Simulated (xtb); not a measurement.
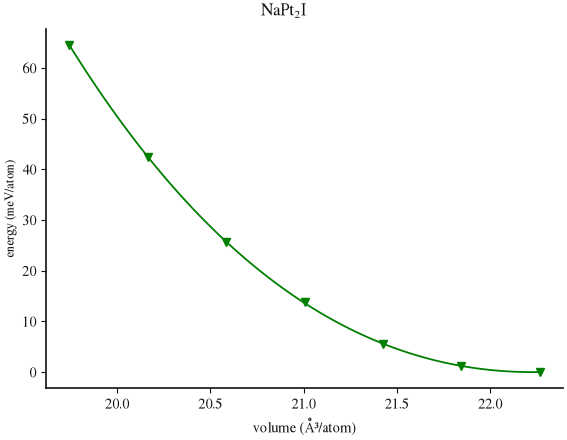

The figure shows the energy against volume for NaPt₂I, space group P-3m1 (No. 164) (cell built by us, not taken from a database).

Cell as given: a = 3.758 Å, b = 3.758 Å, c = 6.869 Å, α = 90.00°, β = 90.00°, γ = 120.00°; 4 atoms.

How it was computed, with xtb 6.7.1: interatomic potential or force field; energies at scaled volumes of the given cell, shape and fractions fixed, counted from the fit's minimum, third-order Birch-Murnaghan fit.

method GFN-FF; potentials GFN FF.

What equilibrium volume and bulk modulus follow from the curve?

Answer. A third-order Birch–Murnaghan fit gives V0 = 22.23 Å³/atom, B0 = 57.3 GPa and B′ = 5.7.

Limits of the calculation: the fit and the printed pressures don't fully agree, or the minimum lies near the end of the range; periodic GFN-FF energy per atom depends on the supercell; shape and atomic fractions are frozen while scaling, which makes layered, chain and framework solids too stiff.

Time and hardware: the xtb run behind this took 0.36 s on one thread of Arm Neoverse N1. The command was `xtb POSCAR --gfnff --grad`. The host was shared with other jobs.
